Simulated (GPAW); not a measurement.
**Energy-loss spectra of PbS (Galena) at finite momentum**

What would EELS show for PbS (Galena) at finite q? The cell comes from an older database entry, whose edges can differ from later determinations, mostly by under a per cent.

Method: DFT, PBE, plane-wave PAW (GPAW data sets), scalar-relativistic, RPA, finite momentum transfer, in GPAW 26.7.0.

The database entry behind the starting cell differs from later determinations by our own check (about 0.1 % short), so it need not match the best structure at ambient conditions.

### Step 1. The structure

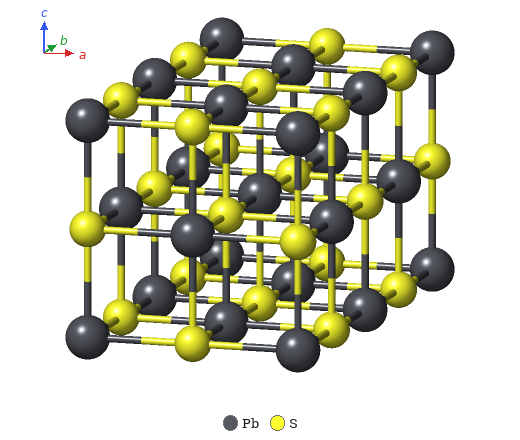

The starting structure, seen slightly off an axis (lead dark grey, sulfur yellow). 1×2×1 cells are drawn. This picture shows the conventional cell, with its axes. Some periodic images of atoms are drawn too.

### Step 2. Ground state

The self-consistent density comes first; it also tells whether there is a gap, which decides the occupations and the need for a Drude term.

This step: DFT, PBE, plane-wave PAW (GPAW data sets), scalar-relativistic, ground state (GPAW 26.7.0).

Input file gs.py:

```python
from ase import Atoms
from ase.dft.bandgap import bandgap
from gpaw import GPAW, PW, FermiDirac

atoms = Atoms(['Pb', 'S'],
              cell=[[0.000000000000, 2.965750000000, 2.965750000000],
                    [2.965750000000, 0.000000000000, 2.965750000000],
                    [2.965750000000, 2.965750000000, 0.000000000000]],
              scaled_positions=[[0.000000000000, 0.000000000000, 0.000000000000],
                                [0.500000000000, 0.500000000000, 0.500000000000]],
              pbc=[True, True, True])
atoms.calc = GPAW(mode=PW(500), xc='PBE', kpts={'size': (7, 7, 7), 'gamma': True},
                  occupations=FermiDirac(0.05), maxiter=150, txt='gs.txt')
print('energy (eV)', atoms.get_potential_energy())
print('Fermi level (eV)', atoms.calc.get_fermi_level())
print('valence electrons', atoms.calc.get_number_of_electrons())
print('gap (eV)', bandgap(atoms.calc, output=None)[0])
print('direct gap (eV)', bandgap(atoms.calc, direct=True, output=None)[0])
atoms.calc.write('gs.gpw')
```

Run with:

```bash
$ OMP_NUM_THREADS=1 python gs.py
```

Numbers of over 12 decimals in the logs are rounded to 6 here.

The program printed:

```text
__  _  _
 | _ |_)|_||  |
 |__||  | ||/\| - 26.7.0

Versions:
  Python: 3.12.14
  ASE:    3.29.0
  Numpy:  2.5.5
  Scipy:  1.18.1
  Libxc:  7.0.0

Input parameters:
  mode=PW(ecut=500.0),
  kpts=MonkhorstPack(size=(7, 7, 7), gamma=True),
  maxiter=150,
  occupations=Occupations(name='fermi-dirac', width=0.05, fixmagmom=False),
  xc=XC(name='PBE')

Diagonalizing LCAO Hamiltonian
Converting LCAO to pw mode

[...]
|          2 |       -10.582 |     2.000 |
|          3 |       -10.573 |     2.000 |
[...]
|         11 |        11.415 |     0.000 |
|         12 |        11.415 |     0.000 |

Gap: 0.930 eV
Transition (v -> c):
  (s=0, k=19, n=9, [0.43, 0.43, 0.43]) -> (s=0, k=19, n=10, [0.43, 0.43, 0.43])
No difference between direct/indirect transitions

--- standard output ---
energy (eV) -8.966399
Fermi level (eV) 6.459980
valence electrons 20.0
gap (eV) 0.930054
direct gap (eV) 0.930054
[key lines of the parts left out:]
Converged in 9 steps
Free energy:      -8.966401
dipole moment: (-25.073549, -25.073549, -25.073549)  # |e|*Ang
```

It took 9.1 s on 1 thread of Arm Neoverse V1, shared host; peak memory 0.14 GiB.

This step gave:

| Property | Result |
| --- | --- |
| energy | -8.966 eV |
| Fermi energy | 6.460 eV |
| gap on the k-mesh | 0.9301 eV |
| direct gap on the mesh | 0.9301 eV |
| electrons | 20 |

There is a gap, 0.93 eV on this mesh (points off the mesh can give less).

### Step 3. Bands for the response

The response needs many more empty bands than the density does.

This step: DFT, PBE, plane-wave PAW (GPAW data sets), scalar-relativistic, bands at fixed density (GPAW 26.7.0).

Input file nscf.py:

```python
from ase.dft.bandgap import bandgap
from gpaw import GPAW, FermiDirac

calc = GPAW('gs.gpw').fixed_density(kpts={'size': (10, 10, 10), 'gamma': True}, nbands=43, convergence={'bands': 37},
                                    occupations=FermiDirac(0.001), txt='nscf.txt')
print('gap (eV)', bandgap(calc, output=None)[0])
print('direct gap (eV)', bandgap(calc, direct=True, output=None)[0])
print('top band over the Fermi level (eV)', min(calc.get_eigenvalues(kpt=k)[36] for k in range(len(calc.get_ibz_k_points()))) - calc.get_fermi_level())
calc.write('full.gpw', mode='all')
```

Run with:

```bash
$ OMP_NUM_THREADS=1 python nscf.py
```

The program printed:

```text
Diagonalizing LCAO Hamiltonian
Converting LCAO to pw mode
convergence criteria:
- Maximum integral of absolute [eigenst]ate change: 4e-08 eV^2 / valence electron
maximum number of iterations: 150

SCF iterations
|iter     |      energy | eigst |  dens |
|iter:   1||             | +3.62 |       |
|iter:   2||             | +2.21 |       |
|iter:   3||             | +1.30 |       |
[...]
|iter:  16||             | -6.93 |       |
|iter:  17||             | -7.35 |       |
|iter:  18||             | -7.80c|       |
SCF steps: 18
  __  _  _
 | _ |_)|_||  |
 |__||  | ||/\| - 26.7.0

Versions:
  Python: 3.12.14
  ASE:    3.29.0
  Numpy:  2.5.5
  Scipy:  1.18.1
  Libxc:  7.0.0

Input parameters:
  mode=PW(ecut=500.0),
  convergence={'bands': 37},
  gpts=array([24, 24, 24]),
  kpts=MonkhorstPack(size=(10, 10, 10), gamma=True),
  maxiter=150,
  nbands=43,
  occupations=Occupations(name='fermi-dirac', width=0.001, fixmagmom=False),
  parallel={},
  xc=XC(name='PBE')

--- standard output ---
gap (eV) 0.310103
direct gap (eV) 0.310103
top band over the Fermi level (eV) 29.343484
```

Elapsed: 95 s, on 1 thread; peak memory 0.2 GiB.

This step gave:

```
gap on the k-mesh      : 0.3101 eV
direct gap on the mesh : 0.3101 eV
```

### Step 4. Loss at finite momentum

The inverse dielectric function at finite momentum is what electrons and inelastic X-rays measure.

This step: DFT, PBE, plane-wave PAW (GPAW data sets), scalar-relativistic, RPA, finite momentum transfer (GPAW 26.7.0).

Input file eels.py:

```python
import numpy as np
from gpaw.response.df import DielectricFunction

df = DielectricFunction('full.gpw', frequencies={'type': 'nonlinear', 'domega0': 0.03, 'omega2': 8},
                        ecut=60,
                        eta=0.1,
                        nbands=37,
                        txt='df.txt')
for i, q_c in enumerate([[0.1000000000, 0.0000000000, 0.0000000000], [0.2000000000, 0.0000000000, 0.0000000000], [0.5000000000, 0.0000000000, 0.0000000000]]):
    df.get_eels_spectrum(xc='RPA', q_c=np.array(q_c), filename=f'eels_{i}.csv')
```

Run with:

```bash
$ OMP_NUM_THREADS=1 python eels.py
```

The program printed:

```text
Using integrator: PointIntegrator
NonLinearFrequencyDescriptor(from 0.000 to 49.845 eV, 465 points)
Nonperiodic BCs:  [False False False]
Using integrator: PointIntegrator
NonLinearFrequencyDescriptor(from 0.000 to 49.845 eV, 465 points)
Nonperiodic BCs:  [False False False]

Calculating chi0 body with:
    Ground state adapter containing:
    Number of spins: 1
    Number of kpoints: 1000
    Number of irreducible kpoints: 47
    Number of completely occupied states: 10
    Number of partially occupied states: 10

    Linear response parametrization:
    q_c: [0.1, 0.0, 0.0]
    Number of frequency points: 465
    Planewave cutoff: 60.0
    Number of bands: 37
    Number of planewaves: 59
    Broadening (eta): 0.1

Integrating chi0 body.

Symmetries of q_c:
    Direct symmetries (Uq -> q): 6
    Indirect symmetries (TUq -> q): 0
In total 6 allowed symmetries.

220 groups of equivalent kpoints. 78.0% reduction.

Integral kind: spectral function
```

The job ended after 48 s (1 thread; peak memory 0.3 GiB).

Read-outs, printed or worked out from the files:

```
centre of weight of the strongest loss peak in the window : 15.34 eV
```

The loss function −Im 1/ε(q,E) has structure finer than the step of the table below, so its rows give means over 2.5 eV, whole bins alone (the curve runs from 0 to 29.3 eV). Peaks (eV: height): q = 0.18 Å⁻¹ 14.96: 2.35, 19.94: 1.21, 21.89: 1.57; q = 0.37 Å⁻¹ 8.89: 0.937, 15.93: 1.78, 19.94: 1.12, 21.89: 1.63; q = 0.92 Å⁻¹ 8.89: 0.661, 22.44: 1.52.

The momentum lies along (-0.58, 0.58, 0.58); shown as far as the bands summed reach, 29 eV; sum at mesh points, not converged in k. The loss function −Im 1/ε(q,E) by energy loss; means over each step:

```
energy loss (eV)  q = 0.18 Å⁻¹  q = 0.37 Å⁻¹  q = 0.92 Å⁻¹
             2.5        0.0242        0.0218        0.0107
             5.0         0.110        0.0837        0.0598
             7.5         0.370         0.323         0.198
            10.0         0.579         0.639         0.539
            12.5         0.787         0.728         0.470
            15.0          1.80          1.50         0.672
            17.5         0.885         0.996         0.762
            20.0         0.919         0.935         0.987
            22.5          1.06          1.15          1.40
            25.0         0.540         0.601         0.900
            27.5         0.545         0.525         0.584
```

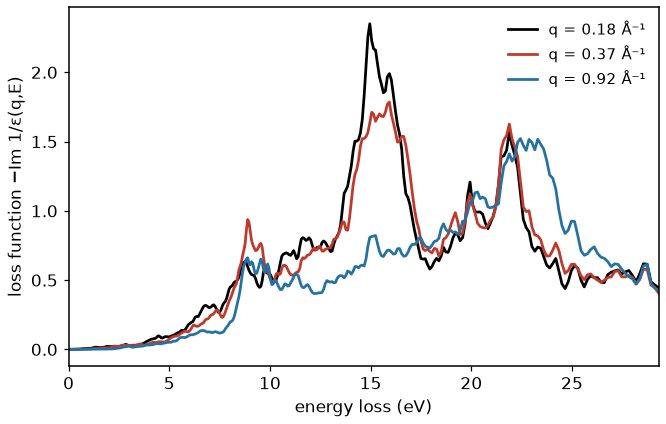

Loss function −Im 1/ε(q,E), plotted against energy loss.

### Step 5. What came out

```json
{
  "centre of weight of the strongest loss peak in the window (loss at finite momentum, q = 0.18 per Å)": "15.3 eV"
}
```

At q = 0.18 Å⁻¹ the loss function has distinct maxima near 8.8 eV, 15.0 eV, 19.9 eV and 21.9 eV. Heights and fine structure depend on the k-mesh and the broadening typed. Spin-orbit coupling is left out although heavy atoms are present. The window ends at 29 eV, and stronger loss can lie above it. Excitons are missing, and the PBE gap sets the onset of loss too low as a rule.

[Machine, clock and banner lines and Python warnings are left out of the logs.]

[Logs are printed without paths, hosts, clocks, repeated set-up lines and the standing remarks that a program may print on its own settings, such as how far it seeks lower states.]

[Hosts, paths, dates, database ids (printed as entryN), source tags and the programs' standing remarks are cut or masked in the printed files.]
